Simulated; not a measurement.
# Bands of MoSe₂ along high-symmetry lines, by element

Three layers of MoSe₂; a = 3.288 Å in the plane. A PBE calculation with spin–orbit coupling by the program (a plane-wave cutoff of 420 eV and 12 × 12 × 1 k-points). The size of the dots shows how much of each state lies on each element, as shares of the weight projected on atoms.

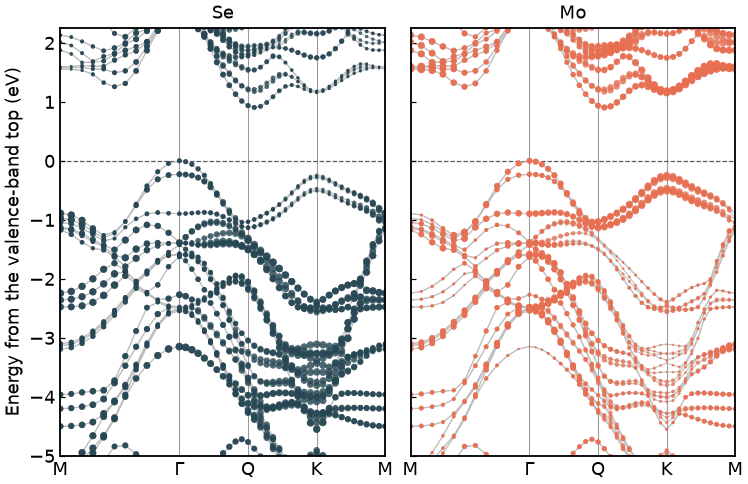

At the valence-band top, at Γ, 60 % of the weight lies on Mo and 40 % on Se. At the conduction-band bottom, between Q and K (about 9 % of the way from Q), 61 % of the weight lies on Mo and 39 % on Se. On the lines shown, the highest filled state is at Γ, the lowest empty one between Q and K (about 9 % of the way from Q). The gap between them is 0.90 eV and indirect; the smallest vertical gap is 1.40 eV, at K. PBE as a rule gives too small a gap, so the measured one is probably larger.

Measured cost: 10 min on 4 threads of AMD EPYC (Zen 3), shared host (SCF and bands, PBE+D3(BJ), spin-orbit, MoSe2, 9 atoms, k-mesh 12×12×1, cutoff 420 eV).
